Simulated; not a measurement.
# Ta3W: the cost of one run

Computed with an electronic-structure code through its Python package. Level of theory: DFT PBE, plane waves, PAW.

**1. The system**

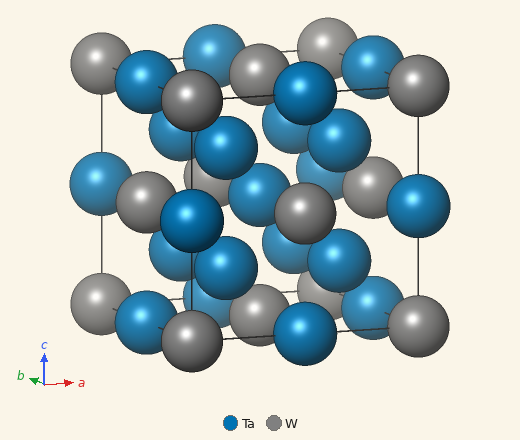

The starting structure, viewed slightly off an axis; tantalum blue, tungsten grey. The cell is the conventional one. Atoms on cell faces are repeated.

No structure file is read: the coordinates are typed or built in the script.

**2. Script**

ta3w_eos.py reads:

```python
'''Energy against volume for Ta3W, with a fit.'''

import dft as az
import numpy as np
from scipy.optimize import curve_fit

VECTORS = np.array([
    [0.0, 3.267173, 3.267173],
    [3.267173, 0.0, 3.267173],
    [3.267173, 3.267173, 0.0],
])
SITES = [
    ('Ta', (0.25, 0.25, 0.25)),
    ('Ta', (0.75, 0.75, 0.75)),
    ('Ta', (0.5, 0.5, 0.5)),
    ('W', (0.0, 0.0, 0.0)),
]


def make_crystal(cell):
    crystal = az.Crystal(lattice=az.Lattice.of(cell))
    for symbol, position in SITES:
        crystal = crystal.atom(symbol, position)
    return crystal

def vinet(v, e0, v0, b0, b1):
    eta = (v / v0) ** (1 / 3)
    return e0 + 2 * b0 * v0 / (b1 - 1) ** 2 * (2 - (5 + 3 * b1 * (eta - 1) - 3 * eta) * np.exp(-1.5 * (b1 - 1) * (eta - 1)))

# uniform scaling of the cell
volumes, energies = [], []
for scale in np.linspace(0.95, 1.07, 5):
    cell = VECTORS * scale ** (1 / 3)
    job = (
        make_crystal(cell).calculation()
        .functional('pbe')
        .occupations('cold', width=0.1)
        .basis(34 * az.Ry)
        .pseudopotentials('paw')
        .kpoints(6, 6, 6)
    )
    r = job.run(threads=1).report
    volumes.append(abs(np.linalg.det(cell)) / len(SITES))
    energies.append(r['free_energy_ev'] / len(SITES))
    print(f'V = {volumes[-1]:8.4f} A^3/atom  F = {energies[-1]:.5f} eV/atom')

guess = (min(energies), volumes[int(np.argmin(energies))], 0.5, 4.5)
(e0, v0, b0, b1), _ = curve_fit(vinet, np.array(volumes), np.array(energies), p0=guess, maxfev=20000)
print(f'Vinet fit: V0 = {v0:.4f} A^3/atom, B0 = {160.21766 * b0:.1f} GPa, B1 = {b1:.2f}')
print('largest residual', round(1000 * float(np.abs(vinet(np.array(volumes), e0, v0, b0, b1) - energies).max()), 3), 'meV/atom')
```

**3. What the engine is handed**

The package turns the script's settings into the engine's input (first run):

```yaml
crystal:
  lattice:
    - [0.0, 3.2117864865599626, 3.2117864865599626]
    - [3.2117864865599626, 0.0, 3.2117864865599626]
    - [3.2117864865599626, 3.2117864865599626, 0.0]
  atoms:
    - { symbol: Ta, position: [0.25, 0.25, 0.25] }
    - { symbol: Ta, position: [0.75, 0.75, 0.75] }
    - { symbol: Ta, position: [0.5, 0.5, 0.5] }
    - { symbol: W, position: [0.0, 0.0, 0.0] }
basis:
  ecutwfc: 462.593566181796
kpoints:
  mp_grid:
    grid: [6, 6, 6]
hamiltonian:
  xc: pbe
  pseudopotentials:
    kind: paw
scf:
  occupations:
    method: cold
    width: 0.1
```

**4. Running it**

Launch:

```
$ python ta3w_eos.py
```

Q: Estimate wall time and peak memory on 1 thread of Intel Xeon Platinum 8488C (Sapphire Rapids), shared host.

About 6.5 s, with a peak of 0.49 GiB.
